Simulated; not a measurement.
# Phonon branches of Hf

Hf (space group Fm3̄m, No. 225); a = 4.338 Å. Frequencies computed with LDA by density-functional perturbation theory on 4 × 4 × 4 wavevectors (a plane-wave cutoff of 680 eV and 12 × 12 × 12 k-points). The density of states is smoothed a little.

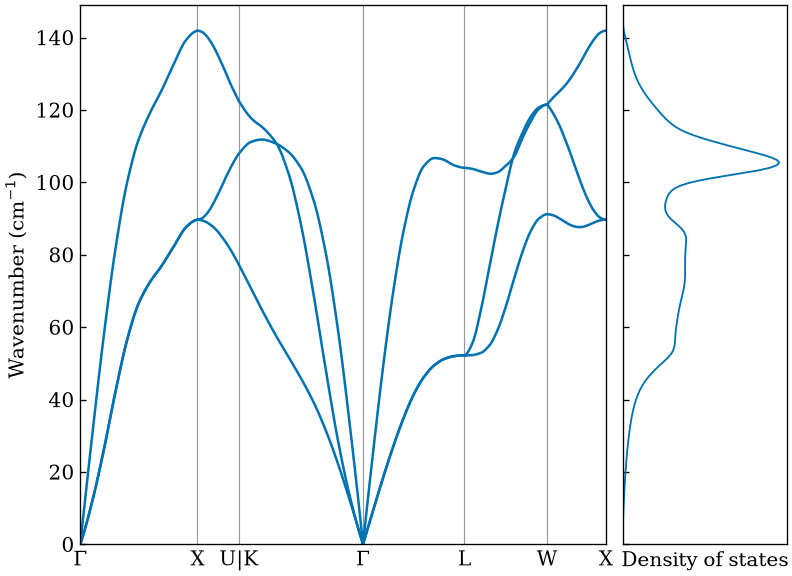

There is one atom in the primitive cell, so all three branches are acoustic. The highest frequency on these lines is 142 cm⁻¹, at X. Half of the modes lie below 90.0 cm⁻¹, and the density of states is highest near 105 cm⁻¹. The zero-point energy comes to 16.2 meV per atom.

| point | frequencies (cm⁻¹) |
| --- | --- |
| Γ | 0.0 (3×) |
| X | 89.7 (2×), 142 |
| U, K | 77.3, 108, 122 |
| L | 52.2 (2×), 104 |
| W | 91.2, 122 (2×) |

This is not the usual form of Hf, which has the space group P6₃/mmc.

Measured cost: 2.3 min on 4 threads of Arm Neoverse V1, shared host (DFPT phonons and electron-phonon coupling, LDA, Hf, 1 atom, k-mesh 12×12×12, cutoff 680.3 eV, q-mesh 4×4×4).
